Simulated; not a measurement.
**Trimethylsilanol (C3H10OSi): a spread of methods and bases**

Aim: run trimethylsilanol (C3H10OSi) under a spread of inputs, and see what each costs and gives.

Computed with an electronic-structure code, Gaussian basis. Level: the settings change from run to run.

## Step 1: The geometry

An earlier PBE0-D4 in a triple-zeta def2 set relaxation fixed the geometry.

15 atoms, charge 0, spin multiplicity 1.

Atoms are counted from 1 here; the program's logs count them from 0.

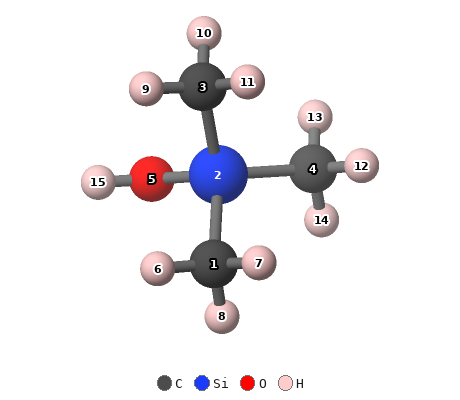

The geometry (carbon dark grey, silicon blue, oxygen red, hydrogen pink); atoms are numbered from 1 in the order of the file.

## Step 2: PBE0-DH/aug-cc-pVDZ

Options: unrestricted orbitals.

in.yaml reads:

```yaml
crystal:
  periodic: [false, false, false]
  atoms:
    - {symbol: C, position_ang: [-1.759877, 0.191157, 0.071547]}
    - {symbol: Si, position_ang: [0.089934, 0.200958, -0.204703]}
    - {symbol: C, position_ang: [0.959904, 0.370301, 1.442324]}
    - {symbol: C, position_ang: [0.639298, -1.339504, -1.093221]}
    - {symbol: O, position_ang: [0.516210, 1.448059, -1.213449]}
    - {symbol: H, position_ang: [-2.095926, 1.106041, 0.568336]}
    - {symbol: H, position_ang: [-2.057499, -0.651740, 0.701974]}
    - {symbol: H, position_ang: [-2.296746, 0.107885, -0.876869]}
    - {symbol: H, position_ang: [0.664525, 1.288053, 1.959263]}
    - {symbol: H, position_ang: [2.044777, 0.393480, 1.311289]}
    - {symbol: H, position_ang: [0.718266, -0.468673, 2.101282]}
    - {symbol: H, position_ang: [0.405104, -2.234431, -0.510605]}
    - {symbol: H, position_ang: [1.717688, -1.322699, -1.268860]}
    - {symbol: H, position_ang: [0.142189, -1.426988, -2.062387]}
    - {symbol: H, position_ang: [0.312155, 2.338100, -0.925931]}
basis:
  gaussian: {orbitals: aug-cc-pVDZ}
magnetization: {spin_polarized: true, initial_magnetization: 0}
hamiltonian: {xc: {name: PBE0-DH}}
output: {forces: true}
```

Launch:

```
$ dft run in.yaml --threads 2 --pin off --events-out ev --progress --plain --max-ram 32768MiB --backend cpu
```

Standard output:

```text
Functional definition: PBE0-DH
  name "PBE0-DH"
  cite "Brémond & Adamo, J. Chem. Phys. 135, 024106 (2011) doi:10.1063/1.3604569"
  cite "Perdew, Burke & Ernzerhof, Phys. Rev. Lett. 77, 3865 (1996) doi:10.1103/PhysRevLett.77.3865"
  parameter a = 1/2
  parameter c = 1/8
  exchange = (1 - a)*pbe_x + a*exact_x
  correlation = (1 - c)*pbe_c + c*(mp2_os + mp2_ss)
2049 factors; integrals over basis functions are off by at most 1.1e-3 eV
mean field evaluation 1: about -13176.7737 eV, gradient 5.2e1 eV
mean field evaluation 2: about -13176.8119 eV, gradient 5.2e1 eV
mean field evaluation 4: about -13188.0448 eV, gradient 6.0e0 eV
mean field evaluation 8: about -13188.1786 eV, gradient 2.3e-1 eV
mean field evaluation 16: about -13188.1789 eV, gradient 1.6e-5 eV
mean field -13188.17893125 eV, -484.6566364545 hartree, gradient 2.7e-6 eV, S^2 0.000000; 0 other end points of the search recorded, 0 dependent functions left out
9 core orbitals not correlated: weight in the atoms' cores, before any rotation towards them, 1.000 or more for the frozen orbitals, at most 0.000 for the correlated occupied ones
reference -13188.17897934 eV, -484.6566382220 hartree; 16, 16 occupied and 184, 184 virtual orbitals, 2049 factors
second order -25.73030667 eV of doubles, -0.00000000 eV of singles
the calculation of the forces begins
Total energy: -13191.39526768 eV, -484.7748346382 hartree
Atom 0 at    -1.759877     0.191157     0.071547 Å, force    -0.036184    -0.000476     0.002250 eV/Å
Atom 1 at     0.089934     0.200958    -0.204703 Å, force    -0.248714    -0.670051     0.581285 eV/Å
Atom 2 at     0.959904     0.370301     1.442324 Å, force     0.019538     0.003305     0.030362 eV/Å
Atom 3 at     0.639298    -1.339504    -1.093221 Å, force     0.014355    -0.015794    -0.026352 eV/Å
Atom 4 at     0.516210     1.448059    -1.213449 Å, force     0.254107     0.892990    -0.621233 eV/Å
Atom 5 at    -2.095926     1.106041     0.568336 Å, force    -0.034363     0.093461     0.049708 eV/Å
Atom 6 at    -2.057499    -0.651740     0.701974 Å, force    -0.032212    -0.086819     0.062995 eV/Å
Atom 7 at    -2.296746     0.107885    -0.876869 Å, force    -0.058605    -0.007064    -0.095464 eV/Å
Atom 8 at     0.664525     1.288053     1.959263 Å, force    -0.029331     0.093768     0.052220 eV/Å
Atom 9 at     2.044777     0.393480     1.311289 Å, force     0.111734     0.004145    -0.009607 eV/Å
Atom 10 at     0.718266    -0.468673     2.101282 Å, force    -0.022411    -0.086187     0.067906 eV/Å
Atom 11 at     0.405104    -2.234431    -0.510605 Å, force    -0.023980    -0.092825     0.059696 eV/Å
Atom 12 at     1.717688    -1.322699    -1.268860 Å, force     0.110479    -0.001470    -0.020838 eV/Å
Atom 13 at     0.142189    -1.426988    -2.062387 Å, force    -0.048319    -0.011884    -0.100785 eV/Å
Atom 14 at     0.312155     2.338100    -0.925931 Å, force     0.023906    -0.115100    -0.032143 eV/Å
Dipole moment:    -0.124362     0.059997     0.238568 e Å
```

Wall time 62 s (2 threads, shared host); peak memory 1.3 GiB.

Largest force 1.117 eV/Å, dipole 1.32 D, ⟨S²⟩ 0.000.

## Step 3: B3LYP5/aug-cc-pVDZ

This run has unrestricted orbitals, atoms shaken by 0.08 Å.

in.yaml reads:

```yaml
crystal:
  periodic: [false, false, false]
  atoms:
    - {symbol: C, position_ang: [-1.899874, 0.259542, -0.042303]}
    - {symbol: Si, position_ang: [0.180147, 0.171878, -0.212496]}
    - {symbol: C, position_ang: [0.929840, 0.235435, 1.373047]}
    - {symbol: C, position_ang: [0.665059, -1.160454, -1.112305]}
    - {symbol: O, position_ang: [0.605102, 1.449229, -1.301518]}
    - {symbol: H, position_ang: [-2.022024, 1.017220, 0.685977]}
    - {symbol: H, position_ang: [-2.085518, -0.727743, 0.510817]}
    - {symbol: H, position_ang: [-2.229687, 0.096103, -0.790042]}
    - {symbol: H, position_ang: [0.593426, 1.244603, 1.907950]}
    - {symbol: H, position_ang: [2.162336, 0.263110, 1.345278]}
    - {symbol: H, position_ang: [0.703645, -0.551688, 2.003687]}
    - {symbol: H, position_ang: [0.409838, -2.305751, -0.401322]}
    - {symbol: H, position_ang: [1.634130, -1.241674, -1.120131]}
    - {symbol: H, position_ang: [0.007966, -1.336773, -1.894487]}
    - {symbol: H, position_ang: [0.293054, 2.318505, -0.962059]}
basis:
  gaussian: {orbitals: aug-cc-pVDZ}
magnetization: {spin_polarized: true, initial_magnetization: 0}
hamiltonian: {xc: {name: B3LYP5}}
```

The command is unchanged.

Standard output:

```text
Functional definition: B3LYP5
  name "B3LYP5"
  cite "Stephens, Devlin, Chabalowski & Frisch, J. Phys. Chem. 98, 11623 (1994) doi:10.1021/j100096a001"
  cite "Becke, Phys. Rev. A 38, 3098 (1988) doi:10.1103/PhysRevA.38.3098"
  cite "Lee, Yang & Parr, Phys. Rev. B 37, 785 (1988) doi:10.1103/PhysRevB.37.785"
  cite "Vosko, Wilk & Nusair, Can. J. Phys. 58, 1200 (1980) doi:10.1139/p80-159"
  parameter a0 = 0.2
  parameter ax = 0.72
  parameter ac = 0.81
  exchange = (1 - a0 - ax)*slater_x + ax*b88_x + a0*exact_x
  correlation = (1 - ac)*vwn5_c + ac*lyp_c
1860 factors; their error is unknown
mean field evaluation 1: about -13167.3554 eV, gradient 7.4e1 eV
mean field evaluation 2: about -13139.7614 eV, gradient 1.0e2 eV
mean field evaluation 4: about -13191.8758 eV, gradient 7.7e0 eV
mean field evaluation 8: about -13192.1268 eV, gradient 2.6e-1 eV
mean field evaluation 16: about -13192.1537 eV, gradient 7.6e-4 eV
mean field -13192.15374771 eV, -484.8027082654 hartree, gradient 2.3e-5 eV, S^2 0.000000; 0 other end points of the search recorded, 0 dependent functions left out
reference -13192.15420316 eV, -484.8027250030 hartree; 25, 25 occupied and 184, 184 virtual orbitals, 1860 factors
Total energy: -13192.15420316 eV, -484.8027250030 hartree
```

Wall time 17 s (2 threads, shared host); peak memory 0.86 GiB.

⟨S²⟩ 0.000.

## Step 4: CCSD/def2-TZVP

Set apart from the defaults: 2 DIIS vectors.

in.yaml reads:

```yaml
crystal:
  periodic: [false, false, false]
  atoms:
    - {symbol: C, position_ang: [-1.759877, 0.191157, 0.071547]}
    - {symbol: Si, position_ang: [0.089934, 0.200958, -0.204703]}
    - {symbol: C, position_ang: [0.959904, 0.370301, 1.442324]}
    - {symbol: C, position_ang: [0.639298, -1.339504, -1.093221]}
    - {symbol: O, position_ang: [0.516210, 1.448059, -1.213449]}
    - {symbol: H, position_ang: [-2.095926, 1.106041, 0.568336]}
    - {symbol: H, position_ang: [-2.057499, -0.651740, 0.701974]}
    - {symbol: H, position_ang: [-2.296746, 0.107885, -0.876869]}
    - {symbol: H, position_ang: [0.664525, 1.288053, 1.959263]}
    - {symbol: H, position_ang: [2.044777, 0.393480, 1.311289]}
    - {symbol: H, position_ang: [0.718266, -0.468673, 2.101282]}
    - {symbol: H, position_ang: [0.405104, -2.234431, -0.510605]}
    - {symbol: H, position_ang: [1.717688, -1.322699, -1.268860]}
    - {symbol: H, position_ang: [0.142189, -1.426988, -2.062387]}
    - {symbol: H, position_ang: [0.312155, 2.338100, -0.925931]}
basis:
  gaussian: {orbitals: def2-TZVP}
hamiltonian: {xc: {name: HF}}
correlation: {method: ccsd, diis_vectors: 2}
```

Launch:

```
$ dft run in.yaml --threads 2 --pin off --events-out ev --progress --plain --max-ram 32768MiB --backend cuda --devices 0, --max-vram 18GiB
```

Standard output:

```text
Functional definition: HF
  name "HF"
  cite "Fock, Z. Phys. 61, 126 (1930) doi:10.1007/BF01340294"
  parent pbe
  exchange = exact_x
  correlation = 0
1506 factors; integrals over basis functions are off by at most 1.2e-3 eV
mean field evaluation 1: about -13148.3391 eV, gradient 5.0e1 eV
mean field evaluation 2: about -13148.5171 eV, gradient 5.0e1 eV
mean field evaluation 4: about -13153.9054 eV, gradient 4.9e0 eV
mean field evaluation 8: about -13153.9829 eV, gradient 3.3e-1 eV
mean field evaluation 16: about -13148.3381 eV, gradient 5.0e1 eV
mean field -13153.98325897 eV, -483.3999686769 hartree, gradient 2.1e-6 eV, S^2 0.000000; 0 other end points of the search recorded, 0 dependent functions left out
9 core orbitals not correlated: weight in the atoms' cores, before any rotation towards them, 1.000 or more for the frozen orbitals, at most 0.000 for the correlated occupied ones
reference -13153.98325897 eV, -483.3999686769 hartree; 16, 16 occupied and 196, 196 virtual orbitals, 1506 factors
second order -23.79964931 eV of doubles, -0.00000000 eV of singles
cycle   1  -24.70269812 eV  change   -9.0e-1 eV  update   9.6e-2
cycle   2  -25.25745296 eV  change   -5.5e-1 eV  update   2.6e-2
cycle   3  -25.35526715 eV  change   -9.8e-2 eV  update   1.2e-2
cycle   4  -25.35266563 eV  change    2.6e-3 eV  update   2.5e-3
cycle   5  -25.35435014 eV  change   -1.7e-3 eV  update   9.3e-4
cycle   6  -25.35240179 eV  change    1.9e-3 eV  update   3.0e-4
cycle   7  -25.35205254 eV  change    3.5e-4 eV  update   1.1e-4
cycle   8  -25.35182325 eV  change    2.3e-4 eV  update   4.4e-5
cycle   9  -25.35174696 eV  change    7.6e-5 eV  update   1.8e-5
cycle  10  -25.35172172 eV  change    2.5e-5 eV  update   7.5e-6
Total energy: -13179.33498069 eV, -484.3316272661 hartree
```

Run time: 7.5 s. Hardware: 1 × H100 (card shared with other runs) with 2 threads, shared host; peak host memory 0.79 GiB.

T1 0.010.

## Step 5: B97/ANO-RCC-VTZP

Set apart from the defaults: a grid of angular degree 47, finite nuclei.

Changes to in.yaml since step 4:

```diff
@@ -19,4 +19,4 @@
 basis:
-  gaussian: {orbitals: def2-TZVP}
-hamiltonian: {xc: {name: HF}}
-correlation: {method: ccsd, diis_vectors: 2}
+  gaussian: {orbitals: ANO-RCC-VTZP, final_grid: {core_spheres: 20, valence_spheres: 16, degree: 47}, nuclear_model: gaussian}
+hamiltonian: {xc: {name: B97}}
+output: {forces: true}
```

Launch:

```
$ dft run in.yaml --threads 2 --pin off --events-out ev --progress --plain --max-ram 32768MiB --backend cpu
```

Standard output:

```text
Functional definition: B97
  name "B97"
  cite "Becke, J. Chem. Phys. 107, 8554 (1997) doi:10.1063/1.475007"
  parameter cx = 0.1943
  parameter cx0 = 0.8094
  parameter cx1 = 0.5073
  parameter cx2 = 0.7481
  parameter css0 = 0.1737
  parameter css1 = 2.3487
  parameter css2 = -2.4868
  parameter cos0 = 0.9454
  parameter cos1 = 0.7471
  parameter cos2 = -4.5961
  exchange = spin_sum(e_x_unif_s*poly(b97_u_x, cx0, cx1, cx2)) + cx*exact_x
  correlation = spin_sum(e_c_pw_same_spin*poly(b97_u_same, css0, css1, css2))
      + integral(e_c_pw_opposite_spin*poly(b97_u_opposite, cos0, cos1, cos2))
1799 factors; their error is unknown
mean field evaluation 1: about -13202.0858 eV, gradient 9.5e1 eV
mean field evaluation 2: about -13188.7997 eV, gradient 1.2e2 eV
mean field evaluation 4: about -13220.4698 eV, gradient 5.9e0 eV
mean field evaluation 8: about -13220.5446 eV, gradient 2.3e-2 eV
mean field evaluation 16: about -13220.5803 eV, gradient 3.8e-5 eV
mean field -13220.58026148 eV, -485.8473633784 hartree, gradient 3.8e-5 eV, S^2 0.000000; 0 other end points of the search recorded, 0 dependent functions left out
the calculation of the forces begins
reference -13220.58031229 eV, -485.8473652456 hartree; 25, 25 occupied and 269, 269 virtual orbitals, 1799 factors
Total energy: -13220.58031229 eV, -485.8473652456 hartree
Relativity: scalar
Atom 0 at    -1.759877     0.191157     0.071547 Å, force    -0.151738    -0.000569     0.015339 eV/Å
Atom 1 at     0.089934     0.200958    -0.204703 Å, force    -0.065579    -0.176396     0.153465 eV/Å
Atom 2 at     0.959904     0.370301     1.442324 Å, force     0.077156     0.014625     0.130729 eV/Å
Atom 3 at     0.639298    -1.339504    -1.093221 Å, force     0.047473    -0.121856    -0.078191 eV/Å
Atom 4 at     0.516210     1.448059    -1.213449 Å, force     0.099793     0.317516    -0.239685 eV/Å
Atom 5 at    -2.095926     1.106041     0.568336 Å, force    -0.023044     0.014445     0.007867 eV/Å
Atom 6 at    -2.057499    -0.651740     0.701974 Å, force    -0.025328    -0.011977     0.010695 eV/Å
Atom 7 at    -2.296746     0.107885    -0.876869 Å, force    -0.029212    -0.000964    -0.008338 eV/Å
Atom 8 at     0.664525     1.288053     1.959263 Å, force     0.005759     0.016305     0.022395 eV/Å
Atom 9 at     2.044777     0.393480     1.311289 Å, force     0.023978     0.002549     0.018465 eV/Å
Atom 10 at     0.718266    -0.468673     2.101282 Å, force     0.007615    -0.009837     0.027250 eV/Å
Atom 11 at     0.405104    -2.234431    -0.510605 Å, force     0.003374    -0.027943    -0.003123 eV/Å
Atom 12 at     1.717688    -1.322699    -1.268860 Å, force     0.020153    -0.019062    -0.014220 eV/Å
Atom 13 at     0.142189    -1.426988    -2.062387 Å, force     0.001489    -0.020206    -0.023573 eV/Å
Atom 14 at     0.312155     2.338100    -0.925931 Å, force     0.008111     0.023370    -0.019074 eV/Å
Dipole moment:    -0.120600     0.066523     0.230256 e Å
```

Run time: 34 s. Hardware: 2 threads, shared host; peak memory 1.4 GiB.

Largest force 0.410 eV/Å, dipole 1.29 D.

## Step 6: BHLYP/aug-pcseg-2

Options: high accuracy, the search for lower states set to off.

Changes to in.yaml since step 5:

```diff
@@ -19,4 +19,6 @@
 basis:
-  gaussian: {orbitals: ANO-RCC-VTZP, final_grid: {core_spheres: 20, valence_spheres: 16, degree: 47}, nuclear_model: gaussian}
-hamiltonian: {xc: {name: B97}}
+  gaussian: {orbitals: aug-pcseg-2}
+hamiltonian: {xc: {name: BHLYP}}
+accuracy: high
+scf: {lower_state_search: off}
 output: {forces: true}
```

Launch:

```
$ dft run in.yaml --threads 2 --pin off --events-out ev --progress --plain --max-ram 32768MiB --backend cuda --devices 0, --max-vram 18GiB
```

Standard output:

```text
Functional definition: BHLYP
  name "BHLYP"
  cite "Becke, J. Chem. Phys. 98, 1372 (1993) doi:10.1063/1.464304"
  cite "Becke, Phys. Rev. A 38, 3098 (1988) doi:10.1103/PhysRevA.38.3098"
  cite "Lee, Yang & Parr, Phys. Rev. B 37, 785 (1988) doi:10.1103/PhysRevB.37.785"
  parameter a = 0.5
  exchange = (1 - a)*b88_x + a*exact_x
  correlation = lyp_c
these checks for a lower state are left out or cut short: stability, starts, cluster_reference, orbital_swaps, neighbouring_geometries, increment
6894 factors; integrals over basis functions are off by at most 3.7e-9 eV
mean field evaluation 1: about -13187.8457 eV, gradient 8.0e1 eV
mean field evaluation 2: about -13190.0541 eV, gradient 7.2e1 eV
mean field evaluation 4: about -13200.8214 eV, gradient 2.4e0 eV
mean field evaluation 8: about -13200.9036 eV, gradient 1.2e-1 eV
mean field evaluation 16: about -13200.9037 eV, gradient 1.2e-5 eV
mean field -13200.90367539 eV, -485.1242621767 hartree, gradient 6.5e-8 eV, S^2 0.000000; 0 other end points of the search recorded, 0 dependent functions left out
the calculation of the forces begins
reference -13200.90371723 eV, -485.1242637142 hartree; 25, 25 occupied and 439, 439 virtual orbitals, 6894 factors
Total energy: -13200.90371723 eV, -485.1242637142 hartree
Atom 0 at    -1.759877     0.191157     0.071547 Å, force    -0.216513     0.011481     0.020700 eV/Å
Atom 1 at     0.089934     0.200958    -0.204703 Å, force     0.072811     0.081607    -0.154733 eV/Å
Atom 2 at     0.959904     0.370301     1.442324 Å, force     0.109774     0.033110     0.185184 eV/Å
Atom 3 at     0.639298    -1.339504    -1.093221 Å, force     0.062122    -0.181666    -0.099363 eV/Å
Atom 4 at     0.516210     1.448059    -1.213449 Å, force    -0.249606     0.329710     0.451233 eV/Å
Atom 5 at    -2.095926     1.106041     0.568336 Å, force     0.080658    -0.253845    -0.141395 eV/Å
Atom 6 at    -2.057499    -0.651740     0.701974 Å, force     0.075364     0.238393    -0.178313 eV/Å
Atom 7 at    -2.296746     0.107885    -0.876869 Å, force     0.136490     0.025123     0.273543 eV/Å
Atom 8 at     0.664525     1.288053     1.959263 Å, force     0.092207    -0.253178    -0.135460 eV/Å
Atom 9 at     2.044777     0.393480     1.311289 Å, force    -0.302218    -0.003658     0.052421 eV/Å
Atom 10 at     0.718266    -0.468673     2.101282 Å, force     0.073549     0.238174    -0.179370 eV/Å
Atom 11 at     0.405104    -2.234431    -0.510605 Å, force     0.072282     0.234715    -0.174474 eV/Å
Atom 12 at     1.717688    -1.322699    -1.268860 Å, force    -0.302824    -0.016767     0.041142 eV/Å
Atom 13 at     0.142189    -1.426988    -2.062387 Å, force     0.147390     0.013125     0.267950 eV/Å
Atom 14 at     0.312155     2.338100    -0.925931 Å, force     0.148515    -0.496325    -0.229065 eV/Å
Dipole moment:    -0.127232     0.071903     0.242694 e Å
Checks for a lower state left out: stability, starts, cluster_reference, orbital_swaps, neighbouring_geometries, increment
```

It took 20 s on 1 × H100 (card shared with other runs) with 2 threads, shared host; peak host memory 1.8 GiB.

Largest force 0.612 eV/Å, dipole 1.36 D.

## Step 7: wB97M-V/6-31G*

Changes to in.yaml since step 6:

```diff
@@ -19,6 +19,3 @@
 basis:
-  gaussian: {orbitals: aug-pcseg-2}
-hamiltonian: {xc: {name: BHLYP}}
-accuracy: high
-scf: {lower_state_search: off}
-output: {forces: true}
+  gaussian: {orbitals: "6-31G*"}
+hamiltonian: {xc: {name: wB97M-V}}
```

Launch:

```
$ dft run in.yaml --threads 2 --pin off --events-out ev --progress --plain --max-ram 32768MiB --backend cpu
```

Standard output:

```text
Functional definition: wB97M-V
  name "wB97M-V"
  cite "Mardirossian & Head-Gordon, J. Chem. Phys. 144, 214110 (2016) doi:10.1063/1.4952647"
  cite "Becke, J. Chem. Phys. 107, 8554 (1997) doi:10.1063/1.475007"
  cite "Vydrov & Van Voorhis, J. Chem. Phys. 133, 244103 (2010) doi:10.1063/1.3521275"
  # Of w^i u^j: cxij and so on, Table III.
  parameter omega = 0.3/bohr
  parameter cx = 0.15
  parameter cx01 = 1.007
  parameter cx10 = 0.259
  parameter css00 = 0.443
  parameter css04 = -1.437
  parameter css10 = -4.535
  parameter css20 = -3.390
  parameter css43 = 4.278
  parameter cos00 = 1.000
  parameter cos10 = 1.358
  parameter cos20 = 2.924
  parameter cos21 = -8.812
  parameter cos60 = -1.390
  parameter cos61 = 9.142
  parameter b = 6.0
  parameter c = 0.01
  gx(w, u) = 1 - cx + cx01*u + cx10*w
  gss(w, u) = css00 + css04*u^4 + css10*w + css20*w^2 + css43*w^4*u^3
  gos(w, u) = cos00 + cos10*w + (cos20 + cos21*u)*w^2 + (cos60 + cos61*u)*w^6
  exchange = spin_sum(e_x_unif_sr(omega)*gx(b97_w, b97_u_x)) + cx*exact_x_sr(omega) + exact_x_lr(omega)
  correlation = spin_sum(e_c_pw_mod_same_spin*gss(b97_w, b97_u_same))
      + integral(e_c_pw_mod_opposite_spin*gos(b97_w_opposite, b97_u_opposite)) + vv10(b, c)
1036 factors; integrals over basis functions are off by at most 1.1e-3 eV
305 factors; integrals over basis functions are off by at most 3.6e-6 eV
mean field evaluation 1: about -13189.9421 eV, gradient 5.9e1 eV
mean field evaluation 2: about -13192.2840 eV, gradient 5.0e1 eV
mean field evaluation 4: about -13196.8588 eV, gradient 1.3e0 eV
mean field evaluation 8: about -13197.0564 eV, gradient 2.4e-2 eV
mean field evaluation 16: about -13197.0564 eV, gradient 3.9e-5 eV
mean field -13197.05638371 eV, -484.9828768151 hartree, gradient 3.9e-5 eV, S^2 0.000000; 0 other end points of the search recorded, 0 dependent functions left out
reference -13197.05642050 eV, -484.9828781673 hartree; 25, 25 occupied and 74, 74 virtual orbitals, 1036 factors
Total energy: -13197.05642050 eV, -484.9828781673 hartree
```

It took 9.5 s on 2 threads, shared host.

[end of part 1 of 2]

Hardware used for the timed runs behind this: 2 threads (processor not recorded), plus one NVIDIA H100 GPU for 2 of the runs. Some GPUs were shared, and the program was a development build.
